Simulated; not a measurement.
# The substitutional impurity N_F in MgF2 (P4_2/mnm) at charge 0

How does the lattice of MgF2 (P4_2/mnm) respond to N_F at charge 0, and which states lie at the filling edge? The model is a cell of 72 host atoms with 1 F taken out and 1 N put in.

Calculated with an electronic-structure code; plane-wave PAW DFT, PBEsol; relaxation and single points of a defect supercell.

## (1) Set-up

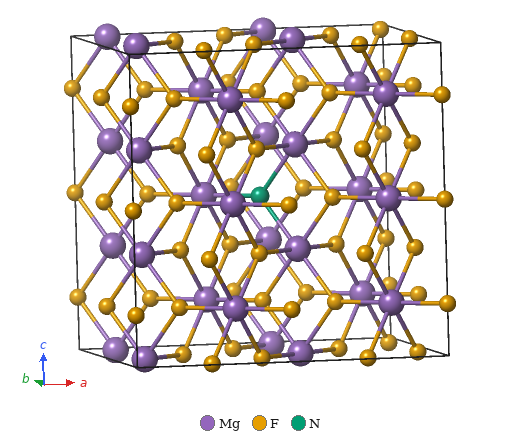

The cell as given, slightly off an axis (magnesium purple, fluorine orange, nitrogen teal). Bonds to atoms that aren't drawn are left out. Some periodic images of atoms are drawn too.

The cell holds 72 atoms: 24 Mg, 47 F and 1 N. Its edges and angles: a = 9.279 Å, b = 9.279 Å, c = 9.191 Å, α = 90.0°, β = 90.0°, γ = 90.0°. It derives from MgF2 (space group P4_2/mnm). Nearest the centre at fractional (0.402, 0.598, 0.500): N28 at 0.00 Å, Mg25 at 1.99 Å, Mg62 at 2.00 Å, Mg68 at 2.00 Å, F48 at 2.58 Å, F29 at 2.82 Å, F15 at 2.82 Å, F35 at 2.82 Å.

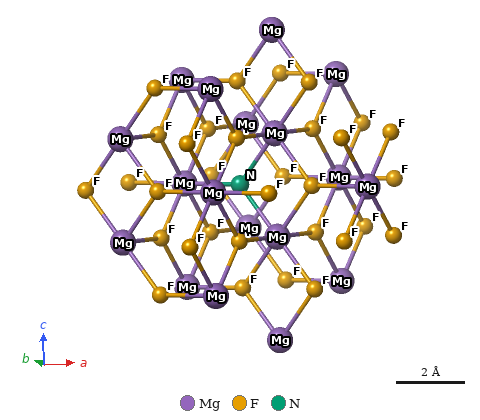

The atoms within 5 Å of the centre.

The host's dielectric constants go in as inputs: (2.03, 2.03, 2.06) for the electrons alone, (5.73, 5.73, 4.84) with the ions, from a response run on this crystal (DFPT, PBEsol) at that run's own cell.

The cell's shortest repeat is 9.2 Å.

## (2) Geometry, PBEsol

Random displacements of about 0.05 Å break the site symmetry at the start, so that the relaxation can reach a distorted minimum if there is one. Forces are taken at one point at (¼, ¼, ¼).

A first try with fixed occupations did not converge (60 cycles in all, 52 s). This run has a Fermi–Dirac width of 0.01 eV.

q0.relax_smeared/input.yaml

```yaml
crystal:
  lattice:
    - [9.27873723, 0.0, 0.0]
    - [0.0, 9.27873723, 0.0]
    - [0.0, 0.0, 9.19092355]
  atoms:
    - { symbol: Mg, position: [0.25, 0.25, 0.16666667] }
    - { symbol: Mg, position: [0.0, 0.0, 0.0] }
    - { symbol: F, position: [0.34826869, 0.34826869, 0.0] }
    - { symbol: F, position: [0.40173131, 0.09826869, 0.16666667] }
    - { symbol: F, position: [0.15173131, 0.15173131, 0.0] }
    - { symbol: F, position: [0.09826869, 0.40173131, 0.16666667] }
    - { symbol: Mg, position: [0.25, 0.25, 0.5] }
    - { symbol: Mg, position: [0.0, 0.0, 0.33333333] }
    - { symbol: F, position: [0.34826869, 0.34826869, 0.33333333] }
    - { symbol: F, position: [0.40173131, 0.09826869, 0.5] }
    - { symbol: F, position: [0.15173131, 0.15173131, 0.33333333] }
    - { symbol: F, position: [0.09826869, 0.40173131, 0.5] }
    - { symbol: Mg, position: [0.25, 0.25, 0.83333333] }
    - { symbol: Mg, position: [0.0, 0.0, 0.66666667] }
    - { symbol: F, position: [0.34826869, 0.34826869, 0.66666667] }
    - { symbol: F, position: [0.40173131, 0.09826869, 0.83333333] }
    - { symbol: F, position: [0.15173131, 0.15173131, 0.66666667] }
    - { symbol: F, position: [0.09826869, 0.40173131, 0.83333333] }
    - { symbol: Mg, position: [0.25, 0.75, 0.16666667] }
    - { symbol: Mg, position: [0.0, 0.5, 0.0] }
    - { symbol: F, position: [0.34826869, 0.84826869, 0.0] }
    - { symbol: F, position: [0.40173131, 0.59826869, 0.16666667] }
    - { symbol: F, position: [0.15173131, 0.65173131, 0.0] }
    - { symbol: F, position: [0.09826869, 0.90173131, 0.16666667] }
    - { symbol: Mg, position: [0.25, 0.75, 0.5] }
    - { symbol: Mg, position: [0.0, 0.5, 0.33333333] }
    - { symbol: F, position: [0.34826869, 0.84826869, 0.33333333] }
    - { symbol: "N", position: [0.40173131, 0.59826869, 0.5] }
    - { symbol: F, position: [0.15173131, 0.65173131, 0.33333333] }
    - { symbol: F, position: [0.09826869, 0.90173131, 0.5] }
    - { symbol: Mg, position: [0.25, 0.75, 0.83333333] }
    - { symbol: Mg, position: [0.0, 0.5, 0.66666667] }
    - { symbol: F, position: [0.34826869, 0.84826869, 0.66666667] }
    - { symbol: F, position: [0.40173131, 0.59826869, 0.83333333] }
    - { symbol: F, position: [0.15173131, 0.65173131, 0.66666667] }
    - { symbol: F, position: [0.09826869, 0.90173131, 0.83333333] }
    - { symbol: Mg, position: [0.75, 0.25, 0.16666667] }
    - { symbol: Mg, position: [0.5, 0.0, 0.0] }
    - { symbol: F, position: [0.84826869, 0.34826869, 0.0] }
    - { symbol: F, position: [0.90173131, 0.09826869, 0.16666667] }
    - { symbol: F, position: [0.65173131, 0.15173131, 0.0] }
    - { symbol: F, position: [0.59826869, 0.40173131, 0.16666667] }
    - { symbol: Mg, position: [0.75, 0.25, 0.5] }
    - { symbol: Mg, position: [0.5, 0.0, 0.33333333] }
    - { symbol: F, position: [0.84826869, 0.34826869, 0.33333333] }
    - { symbol: F, position: [0.90173131, 0.09826869, 0.5] }
    - { symbol: F, position: [0.65173131, 0.15173131, 0.33333333] }
    - { symbol: F, position: [0.59826869, 0.40173131, 0.5] }
    - { symbol: Mg, position: [0.75, 0.25, 0.83333333] }
    - { symbol: Mg, position: [0.5, 0.0, 0.66666667] }
    - { symbol: F, position: [0.84826869, 0.34826869, 0.66666667] }
    - { symbol: F, position: [0.90173131, 0.09826869, 0.83333333] }
    - { symbol: F, position: [0.65173131, 0.15173131, 0.66666667] }
    - { symbol: F, position: [0.59826869, 0.40173131, 0.83333333] }
    - { symbol: Mg, position: [0.75, 0.75, 0.16666667] }
    - { symbol: Mg, position: [0.5, 0.5, 0.0] }
    - { symbol: F, position: [0.84826869, 0.84826869, 0.0] }
    - { symbol: F, position: [0.90173131, 0.59826869, 0.16666667] }
    - { symbol: F, position: [0.65173131, 0.65173131, 0.0] }
    - { symbol: F, position: [0.59826869, 0.90173131, 0.16666667] }
    - { symbol: Mg, position: [0.75, 0.75, 0.5] }
    - { symbol: Mg, position: [0.5, 0.5, 0.33333333] }
    - { symbol: F, position: [0.84826869, 0.84826869, 0.33333333] }
    - { symbol: F, position: [0.90173131, 0.59826869, 0.5] }
    - { symbol: F, position: [0.65173131, 0.65173131, 0.33333333] }
    - { symbol: F, position: [0.59826869, 0.90173131, 0.5] }
    - { symbol: Mg, position: [0.75, 0.75, 0.83333333] }
    - { symbol: Mg, position: [0.5, 0.5, 0.66666667] }
    - { symbol: F, position: [0.84826869, 0.84826869, 0.66666667] }
    - { symbol: F, position: [0.90173131, 0.59826869, 0.83333333] }
    - { symbol: F, position: [0.65173131, 0.65173131, 0.66666667] }
    - { symbol: F, position: [0.59826869, 0.90173131, 0.83333333] }
  host:
    repeats: [2, 2, 3]
    atoms:
      - { symbol: Mg, position: [0.5, 0.5, 0.5] }
      - { symbol: Mg, position: [0.0, 0.0, 0.0] }
      - { symbol: F, position: [0.69653738, 0.69653738, 0.0] }
      - { symbol: F, position: [0.80346262, 0.19653738, 0.5] }
      - { symbol: F, position: [0.30346262, 0.30346262, 0.0] }
      - { symbol: F, position: [0.19653738, 0.80346262, 0.5] }
basis:
  ecutwfc: 420
  xc_grid: 2
hamiltonian:
  xc: pbesol
  pseudopotentials: { kind: paw, paw: { folder: soft_1 }, xc_functional: pbe }
kpoints:
  mp_grid: { grid: [1, 1, 1], shift: [0.25, 0.25, 0.25] }
scf:
  occupations: { method: fermi_dirac, width: 0.01 }
  max_iter: 60
output:
  forces: true
  charged_corrections:
    epsilon: [2.03, 2.03, 2.06]
    static_epsilon: [5.73, 5.73, 4.84]
    defect_position: [0.401731, 0.598269, 0.5]
relax:
  f_tol: 0.02
  max_steps: 80
  random_displacement: { amplitude: 0.05, seed: 4774 }
checkpoint:
  write: "../q0.relax_smeared.run"
  compress: false
  write_wavefunctions: true
  write_every: 100000
```

The run is started by

```console
$ dft run input.yaml --threads 4 --pin off --max-ram 15073MiB --backend cpu --events-out ev --progress --plain --runs-dir out
```

Numbers of over 12 decimals in the logs are rounded to 6 here.

The program printed:

```text
[... repeated set-up lines and file paths are left out, and long positions are rounded to six places ...]
Engine: dft, aarch64-unknown-linux-gnu
Pseudopotentials: kind: paw
Pseudopotential: Mg, paw, valence charge 10, recommended cutoff 420 eV (normal), soft_1/Mg.paw
Pseudopotential: F, paw, valence charge 7, recommended cutoff 420 eV (normal), soft_1/F.paw
Pseudopotential: N, paw, valence charge 5, recommended cutoff 420 eV (normal), soft_1/N.paw
Functional definition: PBEsol
  exchange = pbesol_x
  correlation = pbesol_c
Crystal: 72 atoms, lattice volume = 791.292 Å³
Basis set: ecut = 420 eV, 15483 PW (Γ), exchange–correlation on 128×128×128 points (8 copies of the dense FFT grid, shifted against one another)
Bands: 359, of which v1, the nominal top of the filled ones, is band 287 counted from 1 (286 counted from 0)
Symmetry: 1 space group operations
k-points: 1
Non-local potential: Mg, projectors of the file, l = 0: 3, l = 1: 2, l = 2: 1
Non-local potential: F, projectors of the file, l = 0: 2, l = 1: 2, l = 2: 1
Non-local potential: N, projectors of the file, l = 0: 2, l = 1: 2, l = 2: 1
PAW form: soft (Blöchl's): semilocal exchange-correlation on the pseudo side does not see the compensation charge
PAW frozen core: Mg, regenerated for the run's functional, and the local potential with it (the file was generated under x = pbe(κ = 0.804, μ = 0.219515), c = pbe(β = 0.066725))
PAW frozen core: F, regenerated for the run's functional, and the local potential with it (the file was generated under x = pbe(κ = 0.804, μ = 0.219515), c = pbe(β = 0.066725))
PAW frozen core: N, regenerated for the run's functional, and the local potential with it (the file was generated under x = pbe(κ = 0.804, μ = 0.219515), c = pbe(β = 0.066725))
PAW one-centre angular grid: Mg, 110 points (default); XC on 64 Gauss nodes
PAW one-centre angular grid: F, 110 points (default); XC on 64 Gauss nodes
PAW one-centre angular grid: N, 110 points (default); XC on 64 Gauss nodes
Initial density: superposition of atomic densities (chi_scale 0.1, normalization cell, long waves kept (reshape's long-wave potential 0.35 eV rms))
Initial wavefunctions: pseudopotential atomic-orbital guess
Functional: x = pbesol(κ = 0.804, μ = 0.123457), c = pbesol(β = 0.046)
SCF iter   1: F=—  HF=-84035.263583 eV  |F-HF|=—  |Δ(HF+E_count)|=         —  Δρ=1.33e-1  dr2=1.35e2  ethr=3.10e-3  ⟨swp⟩=6.0  Hψ=1394  notcnv=0  defer=25
preconditioner: auto → Resta (q_TF=auto, 2.586 Å⁻¹)  ε∞=3.0  [insulator: Δε(μ)=0.163 eV  Ē_g=18.122 eV  σ=0.010 eV  W_gap=1.00  n_scr=250 (ndim 8)  ℏωp=25.8 eV  f_vac=0.002  D(μ)=0.11/eV (n_scr^D=0)  ε∞_Penn≈3.0]
SCF iter   2: F=—  HF=-84006.490241 eV  |F-HF|=—  |Δ(HF+E_count)|=    2.88e1  Δρ=5.53e-2  dr2=1.92e1  ethr=3.10e-3  ⟨swp⟩=3.0  Hψ=684  notcnv=0  defer=67
SCF iter   3: F=—  HF=-84001.916477 eV  |F-HF|=—  |Δ(HF+E_count)|=    4.57e0  Δρ=2.23e-2  dr2=4.20e0  ethr=3.10e-3  ⟨swp⟩=2.0  Hψ=562  notcnv=0  defer=67
SCF iter   4: F=—  HF=-84001.038473 eV  |F-HF|=—  |Δ(HF+E_count)|=   8.78e-1  Δρ=4.57e-2  dr2=5.76e0  ethr=7.31e-4  ⟨swp⟩=3.0  Hψ=710  notcnv=0  defer=67
SCF iter   5: F=—  HF=-84000.906719 eV  |F-HF|=—  |Δ(HF+E_count)|=   1.32e-1  Δρ=1.35e-2  dr2=5.92e-1  ethr=7.31e-4  ⟨swp⟩=2.0  Hψ=558  notcnv=0  defer=67
SCF iter   6: F=—  HF=-84000.840066 eV  |F-HF|=—  |Δ(HF+E_count)|=   6.67e-2  Δρ=1.08e-2  dr2=3.52e-1  ethr=1.03e-4  ⟨swp⟩=2.0  Hψ=441  notcnv=0  defer=67
SCF iter   7: F=—  HF=-84000.798652 eV  |F-HF|=—  |Δ(HF+E_count)|=   4.14e-2  Δρ=9.81e-3  dr2=2.77e-1  ethr=6.13e-5  ⟨swp⟩=2.0  Hψ=562  notcnv=0  defer=67
SCF iter   8: F=—  HF=-84000.781052 eV  |F-HF|=—  |Δ(HF+E_count)|=   1.76e-2  Δρ=7.54e-3  dr2=1.68e-1  ethr=4.82e-5  ⟨swp⟩=1.0  Hψ=292  notcnv=0  defer=67
SCF iter   9: F=—  HF=-84000.756916 eV  |F-HF|=—  |Δ(HF+E_count)|=   2.41e-2  Δρ=2.44e-3  dr2=1.54e-2  ethr=2.92e-5  ⟨swp⟩=3.0  Hψ=443  notcnv=0  defer=67
SCF iter  10: F=—  HF=-84000.757246 eV  |F-HF|=—  |Δ(HF+E_count)|=   3.31e-4  Δρ=3.29e-3  dr2=3.11e-2  ethr=2.68e-6  ⟨swp⟩=2.0  Hψ=414  notcnv=0  defer=67
SCF iter  11: F=—  HF=-84000.757443 eV  |F-HF|=—  |Δ(HF+E_count)|=   1.97e-4  Δρ=2.85e-3  dr2=2.34e-2  ethr=2.68e-6  ⟨swp⟩=1.0  Hψ=292  notcnv=0  defer=67
SCF iter  12: F=—  HF=-84000.756659 eV  |F-HF|=—  |Δ(HF+E_count)|=   7.84e-4  Δρ=1.64e-3  dr2=7.48e-3  ethr=2.68e-6  ⟨swp⟩=2.0  Hψ=436  notcnv=0  defer=67
SCF iter  13: F=—  HF=-84000.758072 eV  |F-HF|=—  |Δ(HF+E_count)|=   1.41e-3  Δρ=5.14e-4  dr2=7.73e-4  ethr=1.30e-6  ⟨swp⟩=1.0  Hψ=292  notcnv=0  defer=67
SCF iter  14: F=—  HF=-84000.758052 eV  |F-HF|=—  |Δ(HF+E_count)|=   2.00e-5  Δρ=2.31e-4  dr2=1.58e-4  ethr=1.35e-7  ⟨swp⟩=1.0  Hψ=292  notcnv=0  defer=67
SCF iter  15: F=—  HF=-84000.758049 eV  |F-HF|=—  |Δ(HF+E_count)|=   3.57e-6  Δρ=1.37e-4  dr2=5.46e-5  ethr=2.76e-8  ⟨swp⟩=1.0  Hψ=292  notcnv=0  defer=67
SCF iter  16: F=-84000.758046 eV  HF=-84000.758047 eV  |F-HF|=1.03e-6  |Δ(HF+E_count)|=   1.67e-6  Δρ=2.96e-5  dr2=2.50e-6  ethr=1.74e-9  ⟨swp⟩=2.0  Hψ=856  notcnv=0
SCF 1 converged in 16 iterations: F = -84000.758046 eV  dr2 = 2.50e-6
  greatest PAW one-centre occupation: 1.000 electrons in one spin orbital (limit 2), on the Mg atom at site 24 (counted from 0), in its partial waves of l = 0
relax step   1: F+E_penalty+E_count = -84000.75804617 eV  Δ(F+E_penalty+E_count) = +0.000e0 eV  max|allowed force component| = 1.203e0 eV/Å  Δτ_max = 0.0000 Å  (16 SCF iters, dr2 threshold 1.00e-5 eV, accepted)
[... the SCF cycles and remarks between the steps are left out from here to the last step ...]
relax step   2: F+E_penalty+E_count = -84001.30695755 eV  Δ(F+E_penalty+E_count) = -5.489e-1 eV  max|allowed force component| = 8.278e-1 eV/Å  Δτ_max = 0.0598 Å  (13 SCF iters, dr2 threshold 9.04e-5 eV, accepted)
relax step   3: F+E_penalty+E_count = -84001.74070392 eV  Δ(F+E_penalty+E_count) = -4.337e-1 eV  max|allowed force component| = 7.527e-2 eV/Å  Δτ_max = 0.0655 Å  (13 SCF iters, dr2 threshold 4.28e-5 eV, accepted)
SCF iter   1: F=—  HF=-84001.746611 eV  |F-HF|=—  |Δ(HF+E_count)|=         —  Δρ=2.95e-3  dr2=2.62e-2  ethr=9.19e-5  ⟨swp⟩=5.0  Hψ=751  notcnv=0  defer=67
SCF iter   2: F=—  HF=-84001.816082 eV  |F-HF|=—  |Δ(HF+E_count)|=   6.95e-2  Δρ=2.36e-2  dr2=1.55e0  ethr=4.57e-6  ⟨swp⟩=2.0  Hψ=671  notcnv=0  defer=67
SCF iter   3: F=—  HF=-84001.747790 eV  |F-HF|=—  |Δ(HF+E_count)|=   6.83e-2  Δρ=5.24e-3  dr2=7.63e-2  ethr=4.57e-6  ⟨swp⟩=2.0  Hψ=496  notcnv=0  defer=67
SCF iter   4: F=—  HF=-84001.745091 eV  |F-HF|=—  |Δ(HF+E_count)|=   2.70e-3  Δρ=1.15e-3  dr2=3.94e-3  ethr=4.57e-6  ⟨swp⟩=2.0  Hψ=293  notcnv=0  defer=67
SCF iter   5: F=—  HF=-84001.744985 eV  |F-HF|=—  |Δ(HF+E_count)|=   1.06e-4  Δρ=9.69e-4  dr2=2.66e-3  ethr=6.87e-7  ⟨swp⟩=2.0  Hψ=293  notcnv=0  defer=67
SCF iter   6: F=—  HF=-84001.744951 eV  |F-HF|=—  |Δ(HF+E_count)|=   3.35e-5  Δρ=1.09e-3  dr2=3.32e-3  ethr=4.64e-7  ⟨swp⟩=1.0  Hψ=292  notcnv=0  defer=67
SCF iter   7: F=—  HF=-84001.744907 eV  |F-HF|=—  |Δ(HF+E_count)|=   4.45e-5  Δρ=1.51e-4  dr2=6.74e-5  ethr=4.64e-7  ⟨swp⟩=1.0  Hψ=292  notcnv=0  defer=67
SCF iter   8: F=—  HF=-84001.746698 eV  |F-HF|=—  |Δ(HF+E_count)|=   1.79e-3  Δρ=2.19e-4  dr2=1.35e-4  ethr=1.17e-8  ⟨swp⟩=2.0  Hψ=293  notcnv=0  defer=67
SCF iter   9: F=—  HF=-84001.746699 eV  |F-HF|=—  |Δ(HF+E_count)|=   1.29e-6  Δρ=1.48e-4  dr2=6.20e-5  ethr=1.17e-8  ⟨swp⟩=1.0  Hψ=292  notcnv=0  defer=67
SCF iter  10: F=—  HF=-84001.746699 eV  |F-HF|=—  |Δ(HF+E_count)|=   5.03e-8  Δρ=5.14e-5  dr2=7.53e-6  ethr=1.08e-8  ⟨swp⟩=1.0  Hψ=292  notcnv=0  defer=67
SCF iter  11: F=-84001.746699 eV  HF=-84001.746699 eV  |F-HF|=3.04e-8  |Δ(HF+E_count)|=   2.62e-8  Δρ=5.39e-6  dr2=8.82e-8  ethr=1.74e-11  ⟨swp⟩=3.0  Hψ=1196  notcnv=0
SCF 4 converged in 11 iterations: F = -84001.746699 eV  dr2 = 8.82e-8
relax step   4: F+E_penalty+E_count = -84001.74669918 eV  Δ(F+E_penalty+E_count) = -5.995e-3 eV  max|allowed force component| = 8.340e-3 eV/Å  Δτ_max = 0.0177 Å  (11 SCF iters, accepted)
NSCF: frozen V_eff on 1 k-points
the band table was solved once a step of the walk had ended and its energy, with any forces and stress, was formed, with the checks that follow a solve (1400 applications of the Hamiltonian). They found nothing against the state; [...]
SCF converged after 11 iterations
Free energy (F): -84001.746699 eV
Harris-Foulkes:  -84001.746699 eV  (|F-HF|=3.04e-8)
Internal energy: -84001.730043 eV  (E = F + TS)
E sigma→0 (E₀):  -84001.738371 eV
Entropy (-TS):   -0.016656 eV (-0.231 meV/atom)
Fermi energy:    4.341372 eV
--- Per-component energies (eV) ---
  E_band       = -9850.265920
  E_kinetic    = 11173.402080
  E_local      = -66051.213332  (includes V_loc(G=0)·N_el)
  E_nonlocal   = 8837.745213
  E_hartree    = 23091.481988
  E_xc         = -4288.228808
  E_vxc        = -5537.738599  (∫ρ·V_xc dr)
  E_paw        = -16397.391957  (= ΣΔE_a)
  E_vpaw       = -4455.457870  (= ΣTr[D̂ρ^β])
  E_aug_tail   = 0.030453  (compensation charges beyond the density's cutoff)
  E_ewald      = -40370.991281
  E_core_change = 3.435600  (= ΣΔE_core)
  E_smearing   = -0.016656  (= −TS)
  E_closure    = 0.000000  (closes the sum)
  Σ components = -84001.746699   (vs F -84001.746699, Δ=0.00e0)
--- Forces (eV/Å), atoms counted from 1 ---
  atom   1  Mg    -0.00007846     0.00156148     0.00636527
  atom   2  Mg     0.00096881    -0.00169474     0.00118187
  [... 12 atoms left out ...]
  atom  15  F      0.00361476     0.00187971     0.00122344
  [... 9 atoms left out ...]
  atom  25  Mg    -0.00432691    -0.00463940    -0.00065302
  [... 2 atoms left out ...]
  atom  28  N     -0.00025513     0.00105942     0.00010974
  atom  29  F     -0.00009070     0.00045340    -0.00265831
  [... 3 atoms left out ...]
  atom  33  F      0.00577053     0.00465029     0.00186974
  [... 1 atom left out ...]
  atom  35  F      0.00131489    -0.00127343     0.00100257
  [... 12 atoms left out ...]
  atom  48  F      0.00496099    -0.00360932    -0.00015945
  [... 13 atoms left out ...]
  atom  62  Mg    -0.00833995     0.00428014     0.00571064
  [... 5 atoms left out ...]
  atom  68  Mg    -0.00065918     0.00762010    -0.00823613
  [... 2 atoms left out ...]
  atom  71  F      0.00206610    -0.00086025     0.00584278
  [... 1 atom left out ...]
  max |Σ_I F_I| component: 1.31e-4 eV/Å
--- Band table (eV) ---
  k-point 0: bands = ["-68.2610", "-68.2581", "-68.2568", "-68.2550", [... 351 left out ...] "17.7642", "17.8284", "17.8546", "17.8869"]
--- Relaxed structure (4 steps of the walk, 4 accepted, 0 SCFs on fresh bases) ---
  F+E_penalty+E_count = -84001.74669918 eV   max|allowed force component| = 8.340e-3 eV/Å
  atoms:
    - { symbol: Mg, position: [0.249685, 0.250659, 0.166452] }
    - { symbol: Mg, position: [0.001516, -0.001573, 8.970833509709981e-5] }
    [... 12 atoms left out ...]
    - { symbol: F, position: [0.348145, 0.348288, 0.665526] }
    [... 9 atoms left out ...]
    - { symbol: Mg, position: [0.241050, 0.759034, 0.500150] }
    [... 2 atoms left out ...]
    - { symbol: N, position: [0.397175, 0.602712, 0.500060] }
    - { symbol: F, position: [0.145276, 0.655946, 0.332078] }
    [... 3 atoms left out ...]
    - { symbol: F, position: [0.343998, 0.854624, 0.668240] }
    [... 1 atom left out ...]
    - { symbol: F, position: [0.145234, 0.655967, 0.668233] }
    [... 12 atoms left out ...]
    - { symbol: F, position: [0.604589, 0.395301, 0.500174] }
    [... 13 atoms left out ...]
    - { symbol: Mg, position: [0.505722, 0.494181, 0.331690] }
    [... 5 atoms left out ...]
    - { symbol: Mg, position: [0.505530, 0.494198, 0.668565] }
    [... 2 atoms left out ...]
    - { symbol: F, position: [0.651396, 0.651777, 0.665368] }
    [... 1 atom left out ...]
```

It took 79 s on 4 threads of Arm Neoverse V1, shared host; peak memory 1.9 GiB.

(Continued in part 2 of 2.)

[Logs are printed without paths, hosts, clocks, repeated set-up lines and the standing remarks that a program may print on its own settings, such as how far it seeks lower states.]

[Hosts, paths, dates, database ids (printed as entryN), source tags and the programs' standing remarks are cut or masked in the printed files.]

[A defect's name tells the site on which it was built; relaxed atoms can leave that site.]

[For some hosts the program warned that the k-mesh of the response run may be too coarse for force constants and the static dielectric constant; such warnings are not shown here.]
